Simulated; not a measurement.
System: WS₂, space group P-6m2 (No. 187).

Input file:
```
crystal:
  lattice:
    - [3.1835163552, 0.0, 0.0]
    - [-1.5917581776, 2.7570060369, 0.0]
    - [0.0, 0.0, 16.95057789]
  atoms:
    - { symbol: W, position: [0.0, 0.0, 0.0] }
    - { symbol: S, position: [0.3333333333, 0.6666666667, 0.09200051] }
    - { symbol: S, position: [0.3333333333, 0.6666666667, 0.90799949] }
hamiltonian:
  xc: pbe
  pseudopotentials: { kind: paw }
kpoints:
  mp_grid: { grid: [7, 7, 2] }
scf:
  occupations: { method: fixed }
phonons:
  method: dfpt
  dielectric: true
  rigid_motions: translations
```

Run as:
```bash
dft run input.yaml --threads 2 --pin off --max-ram 5632MiB --backend cpu --events-out ev --progress --plain --runs-dir out
```

Method: Born effective charges by linear response at the zone centre, in units of the proton charge, Cartesian axes of the given cell; plane-wave DFT, no spin polarisation. Level: PBE.

- k mesh: 7×7×2
- occupations: fixed
- potentials: built-in PAW
- wave cutoff: 420 eV
- density cutoff: 1680 eV
- program settings: xc grid level 2, xc grid task dfpt_response

What does the calculation give for the mean Born effective charge of each atom? The cases: W; S 1; S 2.

The largest in size is that of W, −0.38 e, and the charges add up to 0.00 e. W is the most anisotropic: its diagonal components run from −0.53 to −0.08 e. The Born charge xx, in e, is −0.526 for W, 0.263 for S 1 and 0.263 for S 2. The Born charge zz, in e, is −0.077 for W, 0.039 for S 1 and 0.039 for S 2.

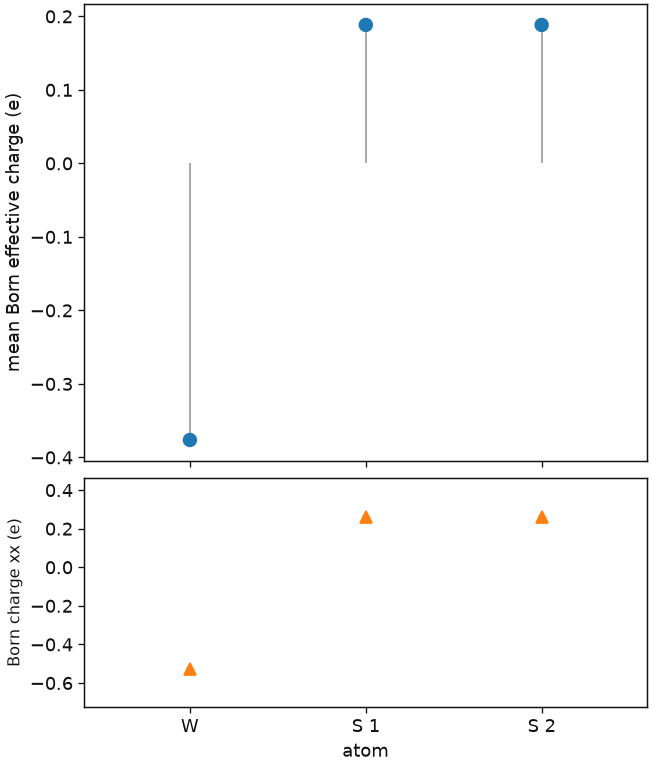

Limits of the calculation: spin-orbit coupling left out, heavy elements.

Timing: the PBE phonon run behind this took 2 min on 2 threads of Intel Xeon at 2.5 GHz (Skylake/Cascade Lake), with a peak memory of 0.77 GiB. The host was shared, so the time is rough. The program was a development build.
